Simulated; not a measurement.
# Counting the atoms in a cell of SnO₂

SnO₂ (space group Pa3̄, No. 205), with a = 5.111 Å. The picture shows the structure after relaxing cell and atoms with PBEsol.

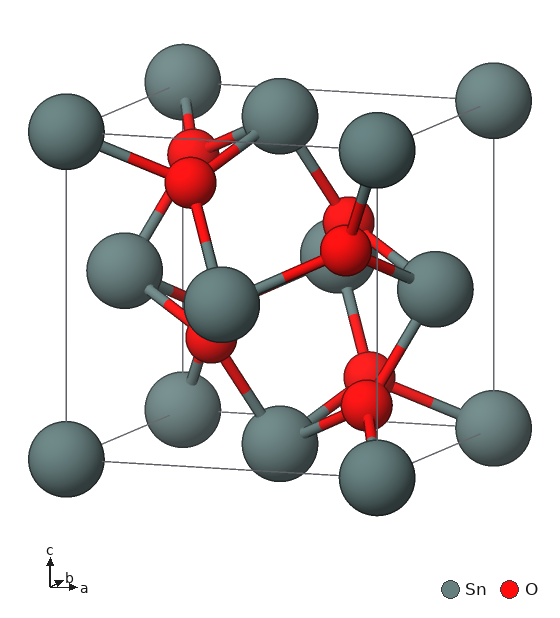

The picture shows more atoms than one cell owns: a corner is shared by eight cells, an edge by four and a face by two. That gives:

| element | place | drawn | share of each | atoms |
| --- | --- | --- | --- | --- |
| Sn | at a corner | 8 | 1/8 | 1 |
| Sn | on a face | 6 | 1/2 | 3 |
| O | inside | 8 | 1 | 8 |

So the cell holds 4 Sn and 8 O, which is four formula units of SnO₂.

Its volume is 133.54 Å³ and the atoms in it weigh 602.83 u, so the density is 602.83 × 1.6605 / 133.54 = 7.50 g/cm³.

This is not the usual form of SnO₂, which has the space group P4₂/mnm.

The run (cell relaxation, PBEsol, SnO2, 12 atoms, k-mesh 6×6×6, cutoff 600 eV) took 13 s on 8 threads of Arm Neoverse V1, shared host.
